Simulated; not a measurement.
## C$_{2}$H$_{4}$Si: single-point calculation

- system: C$_{2}$H$_{4}$Si, SMILES C=C=[SiH2]
- method: RHF-CCSD(T), frozen core/def2-TZVPP

The geometry is a minimum found at another level. The geometry comes from this level: PBE0-D4/def2-TZVP.

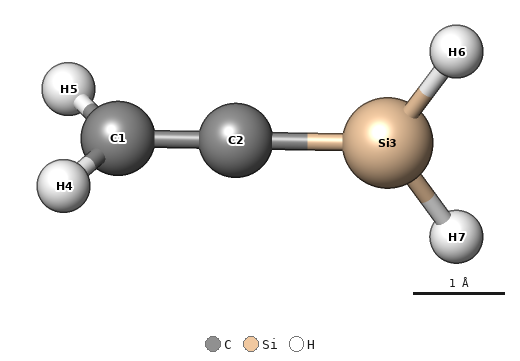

Fig. 1: The structure as given in the input (ball-and-stick view, seen at a tilt; atoms are numbered from 1 in the order of the input).

### Input
```yaml
crystal:
  periodic: [false, false, false]
  atoms:
    - {symbol: C, position_ang: [-1.276600, -0.244651, -0.787222]}
    - {symbol: C, position_ang: [-0.180977, -0.035012, -0.111267]}
    - {symbol: Si, position_ang: [1.233267, 0.236741, 0.760475]}
    - {symbol: H, position_ang: [-1.770132, -1.216268, -0.801155]}
    - {symbol: H, position_ang: [-1.753895, 0.541318, -1.372228]}
    - {symbol: H, position_ang: [1.190331, 0.692184, 2.161579]}
    - {symbol: H, position_ang: [2.558007, 0.025688, 0.149827]}
basis:
  gaussian: {orbitals: def2-TZVPP}
correlation: {method: ccsd_t}
```

Launched with:
```bash
dft run in.yaml --threads 2 --pin off --events-out ev --progress --plain --max-ram 4352MiB
```

### Output
```
Functional definition: HF
  name "HF"
  cite "Fock, Z. Phys. 61, 126 (1930) doi:10.1007/BF01340294"
  parent pbe
  exchange = exact_x
  correlation = 0
931 factors; integrals over basis functions are off by at most 9.0e-4 eV
mean field evaluation 1: about -9981.4982 eV, gradient 3.1e1 eV
mean field evaluation 2: about -9981.5037 eV, gradient 3.1e1 eV
mean field evaluation 4: about -9984.5776 eV, gradient 3.6e0 eV
mean field evaluation 8: about -9984.6387 eV, gradient 1.2e-1 eV
mean field evaluation 16: about -9984.6301 eV, gradient 9.7e-1 eV
mean field -9984.63883774 eV, -366.9287094558 hartree, gradient 4.8e-6 eV, S^2 0.000000; 0 other end points of the search recorded, 0 dependent functions left out; unrestricted orbitals would lower it
7 core orbitals not correlated: weight in the atoms' cores, before any rotation towards them, 1.000 or more for the frozen orbitals, at most 0.000 for the correlated occupied ones
reference -9984.63883774 eV, -366.9287094558 hartree; 8, 8 occupied and 145, 145 virtual orbitals, 931 factors
second order -11.87612275 eV of doubles, -0.00000000 eV of singles
cycle   1  -12.26662896 eV  change   -3.9e-1 eV  update   9.1e-2
cycle   2  -12.68040013 eV  change   -4.1e-1 eV  update   3.3e-2
cycle   3  -12.76766250 eV  change   -8.7e-2 eV  update   1.5e-2
cycle   4  -12.76591303 eV  change    1.7e-3 eV  update   4.7e-3
cycle   5  -12.76708196 eV  change   -1.2e-3 eV  update   1.7e-3
cycle   6  -12.76727483 eV  change   -1.9e-4 eV  update   5.9e-4
cycle   7  -12.76732040 eV  change   -4.6e-5 eV  update   2.1e-4
cycle   8  -12.76737434 eV  change   -5.4e-5 eV  update   7.1e-5
cycle   9  -12.76737511 eV  change   -7.7e-7 eV  update   2.7e-5
cycle  10  -12.76735438 eV  change    2.1e-5 eV  update   9.3e-6
cycle  11  -12.76735730 eV  change   -2.9e-6 eV  update   3.9e-6
```

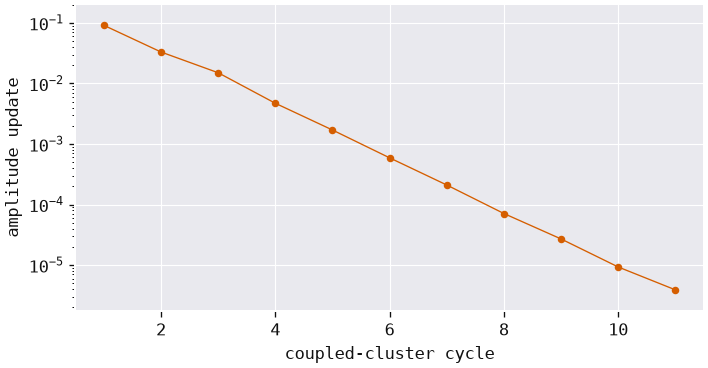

Fig. 2: Convergence of the coupled-cluster equations: amplitude update against the coupled-cluster cycle. The residual falls at every step.

```
perturbative correction -0.65423006 eV, -0.0240425114 hartree
Total energy: -9998.06042510 eV, -367.4219436938 hartree
```

### Key numbers

- outcome: converged
- total energy: −9998.0604 eV
- mean-field energy: −9984.6388 eV
- CCSD correlation: −12.7674 eV
- (T) correction: −0.6542 eV
- T1 diagnostic: 0.015
- SCF solution under orbital rotations: stable within restricted orbitals
- hardware: 2 threads of Arm Neoverse V1, 23 GiB of memory available, shared host
- wall time: 16 s (CPU time 31 s)
- peak memory: 1.1 GiB
